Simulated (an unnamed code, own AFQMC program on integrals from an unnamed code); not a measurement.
# WNH2+ (quintet): AFQMC on the coupled-cluster ladder, def2-TZVP

How near does AFQMC come to the top of the ladder for WNH2+ (quintet)?

Computed with the unnamed code, Gaussian basis, and an in-house AFQMC program on its integrals; all values are calculated. Level: def2-TZVP, frozen cores.

The runs, in order: PBE (unrestricted); CCSD(T) on UHF; r2SCAN (unrestricted); PBE0 (unrestricted); B3LYP (unrestricted); wB97M-V (unrestricted); B2PLYP (unrestricted); CCSDT(Q) on UHF; CCSD(T) on UHF; CCSD(T) on UHF; Phaseless AFQMC, CISD trial on UHF; Phaseless AFQMC, single-determinant trial on UHF; Free-projection AFQMC, CISD trial on UHF; CCSD(T) on ROHF; CCSDT(Q) on ROHF; Phaseless AFQMC, CISD trial on ROHF; Phaseless AFQMC, single-determinant trial on ROHF.

2 further runs of the same task are left out: 2 that didn't finish.

### 1 The geometry

The geometry is a PBE0/def2-TZVP stationary point (not a proven minimum). No spin-orbit coupling is included. Elements past krypton take def2 core potentials.

4 atoms, charge 1, spin multiplicity 5.

Atoms are counted from 1 here; the program's logs count them from 0.

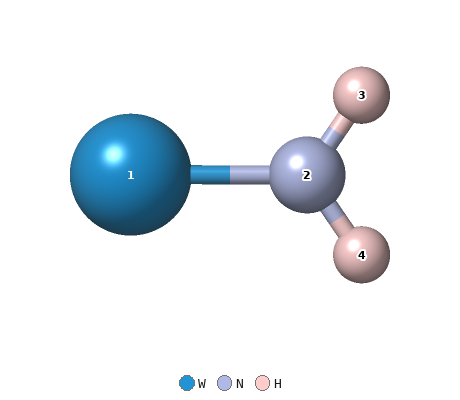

The structure; tungsten blue, nitrogen light blue, hydrogen pink; atoms are numbered from 1 in the order of the file.

### 2 PBE (unrestricted)

in.yaml

```yaml
crystal:
  periodic: [false, false, false]
  atoms:
    - {symbol: W, position_ang: [0.000000, 0.000000, 0.154659]}
    - {symbol: N, position_ang: [0.000000, 0.000000, -1.702344]}
    - {symbol: H, position_ang: [0.000000, 0.842554, -2.276045]}
    - {symbol: H, position_ang: [0.000000, -0.842554, -2.276045]}
basis:
  gaussian: {orbitals: def2-TZVP}
total_charge: 1
magnetization: {spin_polarized: true, initial_magnetization: 4}
hamiltonian: {xc: {name: PBE}}
output: {orbitals: {seedname: orbitals}}
```

Run with:

```bash
$ dft run in.yaml --threads 1 --pin off --events-out ev --progress --plain --max-ram 5632MiB --backend cpu
```

What it wrote:

```text
Functional definition: PBE
  name "PBE"
  cite "Perdew, Burke & Ernzerhof, Phys. Rev. Lett. 77, 3865 (1996) doi:10.1103/PhysRevLett.77.3865"
  parent pbe
  parameter kappa = 0.804
  parameter beta = 0.06672455060314922
  exchange = pbe_x(kappa = kappa, mu = beta*pi^2/3)
  correlation = pbe_c(beta = beta)
567 factors; their error is unknown
mean field evaluation 1: about -3310.9860 eV, gradient 8.3e1 eV
mean field evaluation 2: about -3150.8975 eV, gradient 1.5e2 eV
mean field evaluation 4: about -3332.5054 eV, gradient 3.5e1 eV
mean field evaluation 8: about -3338.6312 eV, gradient 1.9e-1 eV
mean field evaluation 16: about -3338.6230 eV, gradient 2.7e-3 eV
mean field evaluation 32: about -3336.7259 eV, gradient 8.6e0 eV
mean field evaluation 64: about -3337.7792 eV, gradient 2.8e0 eV
mean field -3338.62297803 eV, -122.6921314428 hartree, gradient 8.3e-5 eV, S^2 6.043911; 9 other end points of the search recorded, 0 dependent functions left out
reference -3338.62302117 eV, -122.6921330280 hartree; 13, 9 occupied and 70, 74 virtual orbitals, 567 factors
Total energy: -3338.62302117 eV, -122.6921330280 hartree
```

Wall time 10 s (1 thread of AMD EPYC 7R13 (Zen 3), shared host); peak memory 0.74 GiB.

From the report: ⟨S²⟩ of the determinant 6.044 (pure quintet: 6.00).

### 3 CCSD(T) on UHF

in.yaml, as its differences from that of step 2:

```diff
@@ -11,3 +11,2 @@
 magnetization: {spin_polarized: true, initial_magnetization: 4}
-hamiltonian: {xc: {name: PBE}}
-output: {orbitals: {seedname: orbitals}}
+correlation: {method: ccsd_t, electrons: outside_noble_gas, hamiltonian_folder: ham}
```

Run with:

```bash
$ dft run in.yaml --threads 1 --pin off --events-out ev --progress --plain --max-ram 16896MiB --backend cuda --devices 0, --max-vram 18GiB
```

What it wrote, cut to the lines that bear on the results:

```text
Functional definition: HF
  name "HF"
  cite "Fock, Z. Phys. 61, 126 (1930) doi:10.1007/BF01340294"
  parent pbe
[...]
673 factors; integrals over basis functions are off by at most 1.6e-3 eV
[...]
mean field -3313.92617388 eV, -121.7845406303 hartree, gradient 3.6e-6 eV, S^2 6.194932; 13 other end points of the search recorded, 0 dependent functions left out
determinant -3313.92617388 eV, -121.7845406303 hartree, with singles and doubles -3322.24555573 eV, -122.0902722742 hartree
determinant -3312.64645904 eV, -121.7375119774 hartree, with singles and doubles -3320.82481328 eV, -122.0380609523 hartree
determinant -3312.44629415 eV, -121.7301560533 hartree, with singles and doubles -3320.63078059 eV, -122.0309303824 hartree
determinant -3312.41490378 eV, -121.7290024783 hartree, with singles and doubles -3320.59204791 eV, -122.0295069826 hartree
[...]
determinant -3310.98546864 eV, -121.6764717060 hartree, with singles and doubles -3319.06047284 eV, -121.9732226371 hartree
determinant -3310.97440119 eV, -121.6760649846 hartree, with singles and doubles -3318.98417247 eV, -121.9704186501 hartree
determinant -3310.71631990 eV, -121.6665806722 hartree, with singles and doubles -3318.84082971 eV, -121.9651509008 hartree
5 core orbitals not correlated: weight in the atoms' cores, before any rotation towards them, 0.991 or more for the frozen orbitals, at most 0.005 for the correlated occupied ones
reference -3313.92617388 eV, -121.7845406303 hartree; 8, 4 occupied and 70, 74 virtual orbitals, 673 factors
second order -7.84094971 eV of doubles, -0.00000000 eV of singles
cycle   1  -8.27094042 eV  change   -4.3e-1 eV  update   2.0e-2
[...]
cycle  11  -8.30304416 eV  change   -1.1e-5 eV  update   9.3e-6
perturbative correction -0.35461749 eV, -0.0130319525 hartree
Total energy: -3322.58383554 eV, -122.1027038278 hartree
```

Wall time 14 s (1 × NVIDIA H100 80GB HBM3 with 1 thread of AMD EPYC 7R13 (Zen 3), shared host); peak host memory 0.85 GiB.

From the report: ⟨S²⟩ of the determinant 6.195 (pure quintet: 6.00); correlation -8.6577 eV; T1 0.032; largest double amplitude 0.06.

This run also writes the integrals to the folder ham.

### 4 r2SCAN (unrestricted)

in.yaml, as its differences from that of step 3:

```diff
@@ -11,2 +11,2 @@
 magnetization: {spin_polarized: true, initial_magnetization: 4}
-correlation: {method: ccsd_t, electrons: outside_noble_gas, hamiltonian_folder: ham}
+hamiltonian: {xc: {name: r2SCAN}}
```

Run with:

```bash
$ dft run in.yaml --threads 1 --pin off --events-out ev --progress --plain --max-ram 5632MiB --backend cpu
```

What it wrote:

```text
Functional definition: r2SCAN
  name "r2SCAN"
  cite "Furness, Kaplan, Ning, Perdew & Sun, J. Phys. Chem. Lett. 11, 8208 (2020) doi:10.1021/acs.jpclett.0c02405"
  cite "Furness, Kaplan, Ning, Perdew & Sun, J. Phys. Chem. Lett. 11, 9248 (2020) doi:10.1021/acs.jpclett.0c03077"
  parent r2scan
  parameter k0 = 0.174
  parameter k1 = 0.065
  parameter a1 = 4.9479
  exchange = r2scan_x(k0 = k0, k1 = k1, a1 = a1)
  correlation = r2scan_c
567 factors; their error is unknown
mean field evaluation 1: about -3315.6343 eV, gradient 7.7e1 eV
mean field evaluation 2: about -3196.5561 eV, gradient 1.4e2 eV
mean field evaluation 4: about -3337.5168 eV, gradient 2.1e1 eV
mean field evaluation 8: about -3339.7982 eV, gradient 1.3e-1 eV
mean field evaluation 16: about -3339.7889 eV, gradient 1.3e-4 eV
mean field evaluation 32: about -3338.9442 eV, gradient 2.2e0 eV
mean field -3339.78894993 eV, -122.7349801196 hartree, gradient 5.5e-5 eV, S^2 6.072187; 2 other end points of the search recorded, 0 dependent functions left out
reference -3339.78896511 eV, -122.7349806775 hartree; 13, 9 occupied and 70, 74 virtual orbitals, 567 factors
Total energy: -3339.78896511 eV, -122.7349806775 hartree
```

Run time: 12 s. Hardware: 1 thread of AMD EPYC 7R13 (Zen 3), shared host; peak memory 0.74 GiB.

From the report: ⟨S²⟩ of the determinant 6.072 (pure quintet: 6.00).

### 5 PBE0 (unrestricted)

in.yaml, as its differences from that of step 4:

```diff
@@ -11,2 +11,3 @@
 magnetization: {spin_polarized: true, initial_magnetization: 4}
-hamiltonian: {xc: {name: r2SCAN}}
+hamiltonian: {xc: {name: PBE0}}
+output: {orbitals: {seedname: orbitals}}
```

The command is unchanged.

What it wrote:

```text
Functional definition: PBE0
  name "PBE0"
  cite "Adamo & Barone, J. Chem. Phys. 110, 6158 (1999) doi:10.1063/1.478522"
  cite "Perdew, Burke & Ernzerhof, Phys. Rev. Lett. 77, 3865 (1996) doi:10.1103/PhysRevLett.77.3865"
  parent pbe
  parameter a = 0.25
  parameter kappa = 0.804
  parameter beta = 0.06672455060314922
  exchange = (1 - a)*pbe_x(kappa = kappa, mu = beta*pi^2/3) + a*exact_x
  correlation = pbe_c(beta = beta)
643 factors; their error is unknown
mean field evaluation 1: about -3316.0836 eV, gradient 7.2e1 eV
mean field evaluation 2: about -3209.4051 eV, gradient 1.4e2 eV
mean field evaluation 4: about -3334.5209 eV, gradient 2.4e1 eV
mean field evaluation 8: about -3337.4935 eV, gradient 4.1e-1 eV
mean field evaluation 16: about -3337.5064 eV, gradient 2.4e-3 eV
mean field evaluation 32: about -3335.8466 eV, gradient 4.7e-1 eV
mean field -3337.50641477 eV, -122.6510984999 hartree, gradient 3.7e-5 eV, S^2 6.061228; 3 other end points of the search recorded, 0 dependent functions left out
reference -3337.50644652 eV, -122.6510996663 hartree; 13, 9 occupied and 70, 74 virtual orbitals, 643 factors
Total energy: -3337.50644652 eV, -122.6510996663 hartree
```

Run time: 6.5 s. Hardware: 1 thread of AMD EPYC 7R13 (Zen 3), shared host; peak memory 0.74 GiB.

From the report: ⟨S²⟩ of the determinant 6.061 (pure quintet: 6.00).

### 6 B3LYP (unrestricted)

in.yaml, as its differences from that of step 5:

```diff
@@ -11,3 +11,2 @@
 magnetization: {spin_polarized: true, initial_magnetization: 4}
-hamiltonian: {xc: {name: PBE0}}
-output: {orbitals: {seedname: orbitals}}
+hamiltonian: {xc: {name: B3LYP}}
```

Launched as before.

What it wrote, cut to the lines that bear on the results:

```text
Functional definition: B3LYP
  name "B3LYP"
  cite "Stephens, Devlin, Chabalowski & Frisch, J. Phys. Chem. 98, 11623 (1994) doi:10.1021/j100096a001"
  cite "Becke, Phys. Rev. A 38, 3098 (1988) doi:10.1103/PhysRevA.38.3098"
  cite "Lee, Yang & Parr, Phys. Rev. B 37, 785 (1988) doi:10.1103/PhysRevB.37.785"
  cite "Vosko, Wilk & Nusair, Can. J. Phys. 58, 1200 (1980) doi:10.1139/p80-159"
[...]
636 factors; their error is unknown
[...]
mean field -3339.95354942 eV, -122.7410290395 hartree, gradient 4.4e-5 eV, S^2 6.036387; 4 other end points of the search recorded, 0 dependent functions left out
reference -3339.95374750 eV, -122.7410363187 hartree; 13, 9 occupied and 70, 74 virtual orbitals, 636 factors
Total energy: -3339.95374750 eV, -122.7410363187 hartree
```

Run time: 7.5 s. Hardware: 1 thread of AMD EPYC 7R13 (Zen 3), shared host; peak memory 0.74 GiB.

From the report: ⟨S²⟩ of the determinant 6.036 (pure quintet: 6.00).

### 7 wB97M-V (unrestricted)

in.yaml, as its differences from that of step 6:

```diff
@@ -11,2 +11,3 @@
 magnetization: {spin_polarized: true, initial_magnetization: 4}
-hamiltonian: {xc: {name: B3LYP}}
+hamiltonian: {xc: {name: wB97M-V}}
+output: {orbitals: {seedname: orbitals}}
```

The command is unchanged.

What it wrote, cut to the lines that bear on the results:

```text
Functional definition: wB97M-V
  name "wB97M-V"
  cite "Mardirossian & Head-Gordon, J. Chem. Phys. 144, 214110 (2016) doi:10.1063/1.4952647"
  cite "Becke, J. Chem. Phys. 107, 8554 (1997) doi:10.1063/1.475007"
  cite "Vydrov & Van Voorhis, J. Chem. Phys. 133, 244103 (2010) doi:10.1063/1.3521275"
  # Of w^i u^j: cxij and so on, Table III.
[...]
  gx(w, u) = 1 - cx + cx01*u + cx10*w
  gss(w, u) = css00 + css04*u^4 + css10*w + css20*w^2 + css43*w^4*u^3
  gos(w, u) = cos00 + cos10*w + (cos20 + cos21*u)*w^2 + (cos60 + cos61*u)*w^6
[...]
      + integral(e_c_pw_mod_opposite_spin*gos(b97_w_opposite, b97_u_opposite)) + vv10(b, c)
611 factors; their error is unknown
149 factors; integrals over basis functions are off by at most 2.2e-5 eV
[...]
mean field -3336.15607092 eV, -122.6014742784 hartree, gradient 4.2e-5 eV, S^2 6.043447; 3 other end points of the search recorded, 0 dependent functions left out
reference -3336.15611119 eV, -122.6014757583 hartree; 13, 9 occupied and 70, 74 virtual orbitals, 611 factors
Total energy: -3336.15611119 eV, -122.6014757583 hartree
```

Wall time 9 s (1 thread of AMD EPYC 7R13 (Zen 3), shared host); peak memory 0.74 GiB.

From the report: ⟨S²⟩ of the determinant 6.043 (pure quintet: 6.00).

### 8 B2PLYP (unrestricted)

in.yaml, as its differences from that of step 7:

```diff
@@ -11,3 +11,3 @@
 magnetization: {spin_polarized: true, initial_magnetization: 4}
-hamiltonian: {xc: {name: wB97M-V}}
-output: {orbitals: {seedname: orbitals}}
+hamiltonian: {xc: {name: B2PLYP}}
+correlation: {electrons: outside_noble_gas}
```

The command is unchanged.

What it wrote, cut to the lines that bear on the results:

```text
Functional definition: B2PLYP
  name "B2PLYP"
  cite "Grimme, J. Chem. Phys. 124, 034108 (2006) doi:10.1063/1.2148954"
  cite "Becke, Phys. Rev. A 38, 3098 (1988) doi:10.1103/PhysRevA.38.3098"
  cite "Lee, Yang & Parr, Phys. Rev. B 37, 785 (1988) doi:10.1103/PhysRevB.37.785"
[...]
673 factors; integrals over basis functions are off by at most 1.6e-3 eV
[...]
mean field -3329.96421985 eV, -122.3739279487 hartree, gradient 3.3e-6 eV, S^2 6.067021; 4 other end points of the search recorded, 0 dependent functions left out
5 core orbitals not correlated: weight in the atoms' cores, before any rotation towards them, 0.995 or more for the frozen orbitals, at most 0.003 for the correlated occupied ones
reference -3329.96434304 eV, -122.3739324758 hartree; 8, 4 occupied and 70, 74 virtual orbitals, 673 factors
second order -10.04600146 eV of doubles, -0.00000000 eV of singles
Total energy: -3332.67676343 eV, -122.4736120867 hartree
```

Wall time 4.8 s (1 thread of AMD EPYC 7R13 (Zen 3), shared host); peak memory 0.74 GiB.

From the report: ⟨S²⟩ of the determinant 6.067 (pure quintet: 6.00).

### 9 CCSDT(Q) on UHF

in.yaml, as its differences from that of step 8:

```diff
@@ -11,3 +11,2 @@
 magnetization: {spin_polarized: true, initial_magnetization: 4}
-hamiltonian: {xc: {name: B2PLYP}}
-correlation: {electrons: outside_noble_gas}
+correlation: {method: ccsdt_q, electrons: outside_noble_gas}
```

Run with:

```bash
$ dft run in.yaml --threads 1 --pin off --events-out ev --progress --plain --max-ram 16896MiB --backend cuda --devices 0, --max-vram 18GiB
```

What it wrote, cut to the lines that bear on the results:

```text
Functional definition: HF
  name "HF"
  cite "Fock, Z. Phys. 61, 126 (1930) doi:10.1007/BF01340294"
  parent pbe
[...]
1229 factors; integrals over basis functions are off by at most 1.6e-7 eV
[...]
mean field -3313.92619150 eV, -121.7845412777 hartree, gradient 3.8e-6 eV, S^2 6.194931; 10 other end points of the search recorded, 0 dependent functions left out
determinant -3313.92619150 eV, -121.7845412777 hartree, with singles and doubles -3322.24536988 eV, -122.0902654443 hartree
determinant -3312.64647880 eV, -121.7375127033 hartree, with singles and doubles -3320.82471434 eV, -122.0380573162 hartree
determinant -3312.44631328 eV, -121.7301567561 hartree, with singles and doubles -3320.63066476 eV, -122.0309261255 hartree
determinant -3312.41492287 eV, -121.7290031800 hartree, with singles and doubles -3320.59196701 eV, -122.0295040095 hartree
determinant -3312.14408938 eV, -121.7190502328 hartree, with singles and doubles -3320.27439659 eV, -122.0178335119 hartree
determinant -3311.48101289 eV, -121.6946826214 hartree, with singles and doubles -3319.56563725 eV, -121.9917870865 hartree
determinant -3310.98548590 eV, -121.6764723402 hartree, with singles and doubles -3319.06041986 eV, -121.9732206899 hartree
determinant -3310.97441840 eV, -121.6760656171 hartree, with singles and doubles -3318.98413405 eV, -121.9704172381 hartree
5 core orbitals not correlated: weight in the atoms' cores, before any rotation towards them, 0.991 or more for the frozen orbitals, at most 0.005 for the correlated occupied ones
reference -3313.92619150 eV, -121.7845412777 hartree; 8, 4 occupied and 70, 74 virtual orbitals, 1229 factors
second order -7.84096625 eV of doubles, -0.00000000 eV of singles
cycle   1  -7.92016609 eV  change   -7.9e-2 eV  update   1.0e-1
[...]
cycle  25  -8.68748525 eV  change   -4.9e-7 eV  update   4.8e-7
perturbative correction -0.02560774 eV, -0.0009410671 hartree
Total energy: -3322.63928449 eV, -122.1047415391 hartree
```

It took 36 s on 1 × NVIDIA H100 80GB HBM3 with 1 thread of AMD EPYC 7R13 (Zen 3), shared host; peak host memory 1.1 GiB.

From the report: ⟨S²⟩ of the determinant 6.195 (pure quintet: 6.00); correlation -8.7131 eV; T1 0.037; largest double amplitude 0.07.

### 10 CCSD(T) on UHF

in.yaml, as its differences from that of step 9:

```diff
@@ -8,5 +8,5 @@
 basis:
-  gaussian: {orbitals: def2-TZVP}
+  gaussian: {orbitals: def2-TZVPP}
 total_charge: 1
 magnetization: {spin_polarized: true, initial_magnetization: 4}
-correlation: {method: ccsdt_q, electrons: outside_noble_gas}
+correlation: {method: ccsd_t, electrons: outside_noble_gas}
```

The command is unchanged.

What it wrote, cut to the lines that bear on the results:

```text
Functional definition: HF
  name "HF"
  cite "Fock, Z. Phys. 61, 126 (1930) doi:10.1007/BF01340294"
  parent pbe
[...]
718 factors; integrals over basis functions are off by at most 1.4e-3 eV
[...]
mean field -3314.02865930 eV, -121.7883068999 hartree, gradient 5.6e-6 eV, S^2 6.177636; 13 other end points of the search recorded, 0 dependent functions left out
determinant -3314.02865930 eV, -121.7883068999 hartree, with singles and doubles -3322.85118798 eV, -122.1125288487 hartree
determinant -3312.78062108 eV, -121.7424423413 hartree, with singles and doubles -3321.44625716 eV, -122.0608985936 hartree
determinant -3312.57209490 eV, -121.7347791456 hartree, with singles and doubles -3321.24619241 eV, -122.0535463497 hartree
determinant -3312.54743990 eV, -121.7338730911 hartree, with singles and doubles -3321.20859854 eV, -122.0521648004 hartree
[...]
determinant -3311.10566911 eV, -121.6808889919 hartree, with singles and doubles -3319.63966754 eV, -121.9945076495 hartree
determinant -3311.09176241 eV, -121.6803779301 hartree, with singles and doubles -3319.56397234 eV, -121.9917259022 hartree
determinant -3310.81007910 eV, -121.6700262591 hartree, with singles and doubles -3319.43894198 eV, -121.9871311213 hartree
5 core orbitals not correlated: weight in the atoms' cores, before any rotation towards them, 0.991 or more for the frozen orbitals, at most 0.005 for the correlated occupied ones
reference -3314.02865930 eV, -121.7883068999 hartree; 8, 4 occupied and 102, 106 virtual orbitals, 718 factors
second order -8.36626478 eV of doubles, -0.00000000 eV of singles
cycle   1  -8.73578431 eV  change   -6.0e-1 eV  update   2.1e-2
[...]
cycle  12  -8.77396844 eV  change    1.1e-6 eV  update   3.8e-6
perturbative correction -0.40596738 eV, -0.0149190260 hartree
Total energy: -3323.20859511 eV, -122.1256633187 hartree
```

It took 14 s on 1 × NVIDIA H100 80GB HBM3 with 1 thread of AMD EPYC 7R13 (Zen 3), shared host; peak host memory 0.86 GiB.

From the report: ⟨S²⟩ of the determinant 6.178 (pure quintet: 6.00); correlation -9.1799 eV; T1 0.032; largest double amplitude 0.06.

### 11 CCSD(T) on UHF

in.yaml, as its differences from that of step 10:

```diff
@@ -8,3 +8,3 @@
 basis:
-  gaussian: {orbitals: def2-TZVPP}
+  gaussian: {orbitals: "def2-QZVPP.json"}
 total_charge: 1
```

Same command.

What it wrote, cut to the lines that bear on the results:

```text
Functional definition: HF
  name "HF"
  cite "Fock, Z. Phys. 61, 126 (1930) doi:10.1007/BF01340294"
  parent pbe
[...]
1204 factors; integrals over basis functions are off by at most 1.3e-3 eV
[...]
mean field -3314.13585820 eV, -121.7922463868 hartree, gradient 2.7e-6 eV, S^2 6.173079; 13 other end points of the search recorded, 0 dependent functions left out
determinant -3314.13585820 eV, -121.7922463868 hartree, with singles and doubles -3323.49227012 eV, -122.1360881830 hartree
determinant -3312.90776068 eV, -121.7471146354 hartree, with singles and doubles -3322.12316709 eV, -122.0857745748 hartree
determinant -3312.69879759 eV, -121.7394353836 hartree, with singles and doubles -3321.92349868 eV, -122.0784368959 hartree
determinant -3312.67851634 eV, -121.7386900615 hartree, with singles and doubles -3321.89091004 eV, -122.0772392853 hartree
[...]
determinant -3311.23750260 eV, -121.6857337833 hartree, with singles and doubles -3320.30377866 eV, -122.0189132828 hartree
determinant -3311.22256762 eV, -121.6851849327 hartree, with singles and doubles -3320.22837150 eV, -122.0161421209 hartree
determinant -3310.92829601 eV, -121.6743706506 hartree, with singles and doubles -3320.09344625 eV, -122.0111837094 hartree
5 core orbitals not correlated: weight in the atoms' cores, before any rotation towards them, 0.991 or more for the frozen orbitals, at most 0.005 for the correlated occupied ones
reference -3314.13585820 eV, -121.7922463868 hartree; 8, 4 occupied and 185, 189 virtual orbitals, 1204 factors
second order -8.89970359 eV of doubles, -0.00000000 eV of singles
cycle   1  -9.17756096 eV  change   -8.9e-1 eV  update   2.3e-2
[...]
cycle  12  -9.22668277 eV  change    2.4e-6 eV  update   4.3e-6
perturbative correction -0.44790948 eV, -0.0164603697 hartree
Total energy: -3323.81045044 eV, -122.1477810942 hartree
```

It took 20 s on 1 × NVIDIA H100 80GB HBM3 with 1 thread of AMD EPYC 7R13 (Zen 3), shared host; peak host memory 1 GiB.

From the report: ⟨S²⟩ of the determinant 6.173 (pure quintet: 6.00); correlation -9.6746 eV; T1 0.032; largest double amplitude 0.06.

(Continued in part 2 of 2.)
